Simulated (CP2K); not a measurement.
# B3LYP/6-31G(d) (spherical functions) run of C3H8 (propane)

What is the vertical ionisation energy of C3H8 (propane) at B3LYP/6-31G* (spherical functions)? 

The calculation is run with CP2K 2026.2.

1 further run of the same task is left out (set aside as unsound or not needed).

**Experimental background.**

From NIST CCCBDB, for the gas: dipole moment 0.08 D.

How close the calculation comes is told below.

**1. The structure to begin with**

The species is C3H8 (11 atoms), meant as a singlet with charge 0. As SMILES, `CCC`. Geometry: relaxed at PBE0-D4/def2-TZVP.

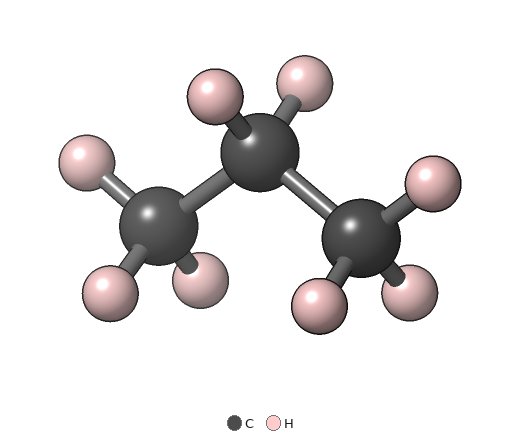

The structure, seen from a chosen angle (carbon dark grey, hydrogen pink).

**2. The energy at B3LYP/6-31G(d) (spherical functions)**

Input file job.inp:

```
&GLOBAL
 PROJECT job
 RUN_TYPE ENERGY
 PRINT_LEVEL MEDIUM
&END GLOBAL
&FORCE_EVAL
 METHOD QUICKSTEP
 &DFT
  BASIS_SET_FILE_NAME ./6_31gs.basis
  POTENTIAL_FILE_NAME POTENTIAL
  &QS
   METHOD GAPW
   EPS_DEFAULT 1.0E-10
  &END QS
  # plane-wave cutoff in Ry
  &MGRID
   CUTOFF 280
   REL_CUTOFF 50
   NGRIDS 4
  &END MGRID
  &POISSON
   PERIODIC NONE
   POISSON_SOLVER MULTIPOLE
  &END POISSON
  # self-consistent field
  &SCF
   SCF_GUESS ATOMIC
   EPS_SCF 1.0E-06
   MAX_SCF 50
   &OT
    MINIMIZER DIIS
    PRECONDITIONER FULL_ALL
   &END OT
   &OUTER_SCF
    EPS_SCF 1.0E-06
    MAX_SCF 10
   &END OUTER_SCF
  &END SCF
  # exchange and correlation
  &XC
   &XC_FUNCTIONAL
    &HYB_GGA_XC_B3LYP
    &END HYB_GGA_XC_B3LYP
   &END XC_FUNCTIONAL
   # exact exchange
   &HF
    FRACTION 0.2
    &SCREENING
     EPS_SCHWARZ 1.0E-10
    &END SCREENING
    &MEMORY
     MAX_MEMORY 1050
    &END MEMORY
   &END HF
  &END XC
  # extra output
  &PRINT
   &MOMENTS
    PERIODIC F
    REFERENCE COM
    MAX_MOMENT 1
   &END MOMENTS
   &MO_CUBES
    NLUMO 5
    NHOMO -1
    WRITE_CUBE F
   &END MO_CUBES
   &LOWDIN ON
   &END LOWDIN
   &HIRSHFELD OFF
   &END HIRSHFELD
  &END PRINT
 &END DFT
 # atoms, cell and kinds
 &SUBSYS
  &CELL
   ABC 10.3 10.2 9.6
   PERIODIC NONE
  &END CELL
  &COORD
   UNIT bohr
   C     -1.5731970     1.3687286    -1.2443847
   C     -0.2343260     0.3497883     1.0820572
   C      1.7466739    -1.6278101     0.4431408
   H     -2.5329889    -0.1462648    -2.2720177
   H     -0.2311135     2.2468844    -2.5484847
   H     -2.9889798     2.7877240    -0.7498433
   H      0.6557350     1.9125918     2.1064777
   H     -1.6270542    -0.4624160     2.3799211
   H      2.6890803    -2.3391030     2.1369023
   H      3.1987394    -0.8481091    -0.8044564
   H      0.8976199    -3.2422031    -0.5295013
  &END COORD
  &TOPOLOGY
   &CENTER_COORDINATES
   &END CENTER_COORDINATES
  &END TOPOLOGY
  &KIND C
   BASIS_SET 6-31Gs
   POTENTIAL ALL
   LEBEDEV_GRID 194
   RADIAL_GRID 100
  &END KIND
  &KIND H
   BASIS_SET 6-31Gs
   POTENTIAL ALL
   LEBEDEV_GRID 194
   RADIAL_GRID 100
  &END KIND
 &END SUBSYS
&END FORCE_EVAL
```

Run with:

```
$ OMP_NUM_THREADS=1 cp2k.psmp job.inp > job.out
```

Standard output:

```text
CP2K| version string:                                       CP2K version 2026.2
[...]
 GLOBAL| Method name                                                        CP2K
[...]
 GLOBAL| Run type                                                         ENERGY
[...]
 DFT| Spin restricted Kohn-Sham (RKS) calculation                            RKS
 DFT| Multiplicity                                                             1
[...]
 DFT| Charge                                                                   0
[...]
 FUNCTIONAL| HYB_GGA_XC_B3LYP:
[...]
 QS| Method:                                                                GAPW
[...]
 QS| Density cutoff [a.u.]:                                                140.0
[...]
 QS| Relative density cutoff [a.u.]:                                        25.0
[...]
                             - Atoms:                                         11
[...]
                             - Spherical basis functions:                     58
[...]
 Number of electrons:                                                         26
[...]
     1 OT DIIS     0.15E+00    2.4     0.25311018      -112.4372503654 -1.12E+02
[...]
    26 OT DIIS     0.15E+00    1.4     0.00000096      -119.1409648904 -5.05E-10
  *** SCF run converged in    26 steps ***
[...]
  Overlap energy of the core charge distribution:               0.00000649824008
  Self energy of the core charge distribution:                -98.62203152810876
  Core Hamiltonian energy:                                    -17.71155883172774
  Hartree energy:                                              39.80735651733868
  Exchange-correlation energy:                                 -7.05944381425473
  Hartree-Fock Exchange energy:                                -3.68465474087641
[...]
                     Mulliken Population Analysis
 #  Atom  Element  Kind  Atomic population                           Net charge
       1     C        1          6.433854                             -0.433854
       2     C        1          6.237468                             -0.237468
       3     C        1          6.433867                             -0.433867
       4     H        2          0.860067                              0.139933
       5     H        2          0.860082                              0.139918
       6     H        2          0.859279                              0.140721
       7     H        2          0.867989                              0.132011
       8     H        2          0.867949                              0.132051
       9     H        2          0.859236                              0.140764
      10     H        2          0.860102                              0.139898
      11     H        2          0.860109                              0.139891
 # Total charge                             26.000000                 -0.000000
[...]
 HOMO - LUMO gap [eV] :   11.444165
 ENERGY| Total FORCE_EVAL ( QS ) energy [hartree]           -119.140964890409776
[...]
```

Wall time 39 s (1 thread of Arm Neoverse V1, shared host); peak memory 0.58 GiB.

**3. The doublet cation**

Input file molecule.inp:

```
&FORCE_EVAL
  METHOD Quickstep
  &DFT
    BASIS_SET_FILE_NAME ./6_31gs.basis
    POTENTIAL_FILE_NAME POTENTIAL
    CHARGE 1
    MULTIPLICITY 2
    SPIN_POLARIZED T
    &QS
      METHOD GAPW
      EPS_DEFAULT 1.0E-10
    &END QS
    &MGRID
      CUTOFF 280
      REL_CUTOFF 50
      NGRIDS 4
    &END MGRID
    ! no periodic images
    &POISSON
      PERIODIC NONE
      POISSON_SOLVER MULTIPOLE
    &END POISSON
    &SCF
      SCF_GUESS ATOMIC
      EPS_SCF 1.0E-06
      MAX_SCF 30
      &OT ON
        MINIMIZER DIIS
        PRECONDITIONER FULL_SINGLE_INVERSE
      &END OT
      &OUTER_SCF
        EPS_SCF 1.0E-06
        MAX_SCF 10
      &END OUTER_SCF
    &END SCF
    &XC
      &XC_FUNCTIONAL
        &HYB_GGA_XC_B3LYP
        &END HYB_GGA_XC_B3LYP
      &END XC_FUNCTIONAL
      ! exact exchange
      &HF
        FRACTION 0.2
        &SCREENING
          EPS_SCHWARZ 1.0E-10
          SCREEN_ON_INITIAL_P F
        &END SCREENING
        &INTERACTION_POTENTIAL
          POTENTIAL_TYPE COULOMB
        &END INTERACTION_POTENTIAL
        &MEMORY
          MAX_MEMORY 1050
        &END MEMORY
      &END HF
    &END XC
    ! extra output
    &PRINT
      &MOMENTS
        PERIODIC F
        REFERENCE COM
        MAX_MOMENT 1
      &END MOMENTS
      &MO_CUBES
        NLUMO 3
        NHOMO -1
        WRITE_CUBE F
      &END MO_CUBES
      &LOWDIN ON
      &END LOWDIN
      &HIRSHFELD OFF
      &END HIRSHFELD
      &MO_MOLDEN ON
        NDIGITS 8
        NLUMO 3
      &END MO_MOLDEN
    &END PRINT
  &END DFT
  ! atoms, cell and kinds
  &SUBSYS
    ! box in angstrom
    &CELL
      ABC [angstrom] 10.3 10.2 9.6
      PERIODIC NONE
    &END CELL
    &COORD
      C     -0.832500     0.724300    -0.658500
      C     -0.124000     0.185100     0.572600
      C      0.924300    -0.861400     0.234500
      H     -1.340400    -0.077400    -1.202300
      H     -0.122300     1.189000    -1.348600
      H     -1.581700     1.475200    -0.396800
      H      0.347000     1.012100     1.114700
      H     -0.861000    -0.244700     1.259400
      H      1.423000    -1.237800     1.130800
      H      1.692700    -0.448800    -0.425700
      H      0.475000    -1.715700    -0.280200
    &END COORD
    &TOPOLOGY
      &CENTER_COORDINATES
      &END CENTER_COORDINATES
    &END TOPOLOGY
    &KIND C
      BASIS_SET 6-31Gs
      POTENTIAL ALL
      LEBEDEV_GRID 194
      RADIAL_GRID 100
    &END KIND
    &KIND H
      BASIS_SET 6-31Gs
      POTENTIAL ALL
      LEBEDEV_GRID 194
      RADIAL_GRID 100
    &END KIND
  &END SUBSYS
&END FORCE_EVAL

&GLOBAL
  PROJECT_NAME molecule
  RUN_TYPE ENERGY
  PRINT_LEVEL MEDIUM
&END GLOBAL
```

Run with:

```
$ OMP_NUM_THREADS=1 cp2k.psmp -i molecule.inp -o molecule.out
```

Standard output, cut to the lines that bear on the results:

```text
CP2K| version string:                                       CP2K version 2026.2
[...]
 GLOBAL| Method name                                                        CP2K
[...]
 GLOBAL| Run type                                                         ENERGY
[...]
 DFT| Spin unrestricted (spin-polarized) Kohn-Sham calculation               UKS
 DFT| Multiplicity                                                             2
[...]
 DFT| Charge                                                                   1
[...]
 FUNCTIONAL| HYB_GGA_XC_B3LYP:
[...]
 QS| Method:                                                                GAPW
[...]
 QS| Density cutoff [a.u.]:                                                140.0
[...]
 QS| Relative density cutoff [a.u.]:                                        25.0
[...]
                             - Atoms:                                         11
[...]
                             - Spherical basis functions:                     58
[...]
 Number of electrons:                                                         13
[...]
     1 OT DIIS     0.80E-01    3.4     0.29875630      -110.6374224298 -1.11E+02
[...]
    17 OT DIIS     0.80E-01    2.4     0.00000100      -118.7205905312 -3.52E-10
  *** SCF run converged in    17 steps ***
[...]
  Overlap energy of the core charge distribution:               0.00000649823934
  Self energy of the core charge distribution:                -98.62203152810876
  Core Hamiltonian energy:                                    -18.07657893365716
  Hartree energy:                                              40.18525178218189
  Exchange-correlation energy:                                 -6.75790913081533
  Hartree-Fock Exchange energy:                                -3.60513424626526
[...]
                     Mulliken Population Analysis
 #  Atom  Element  Kind  Atomic population (alpha,beta) Net charge  Spin moment
       1     C        1         3.289793     3.194222    -0.484015     0.095572
       2     C        1         3.254949     3.088172    -0.343121     0.166776
       3     C        1         3.289564     3.194070    -0.483634     0.095493
       4     H        2         0.402688     0.313691     0.283621     0.088997
[...]
 HOMO - LUMO gap [eV] :    1.698657
 ENERGY| Total FORCE_EVAL ( QS ) energy [hartree]           -118.720590531245762
[...]
```

Run time: 12 min. Hardware: 1 thread of Arm Neoverse V1, shared host; peak memory 0.71 GiB.

**4. Results**

At B3LYP/6-31G* (spherical functions):

| quantity | value |
| --- | --- |
| singlet C3H8: total energy | -119.14096 Eh |
| singlet C3H8: dipole moment | 0.06 D |
| singlet C3H8: HOMO energy | -8.80 eV |
| singlet C3H8: LUMO energy | 2.64 eV |
| singlet C3H8: HOMO–LUMO gap | 11.44 eV |
| doublet cation: total energy | -118.72059 Eh |
| doublet cation: HOMO energy (highest over α and β) | -15.76 eV |
| doublet cation: LUMO energy (lowest over α and β) | -14.06 eV |
| doublet cation: ⟨S²⟩ | 0.753 |
| vertical ionisation energy (to the doublet cation) | 11.439 eV |

The vertical ionisation energy comes to 11.44 eV (264 kcal/mol). The negative HOMO energy of the first species, 8.80 eV, lies 2.64 eV below that difference. At B3LYP/6-31G*: Experiment gives 0.08 D for the dipole moment (NIST CCCBDB), so the computed value is 0.02 D (26 %) too low.
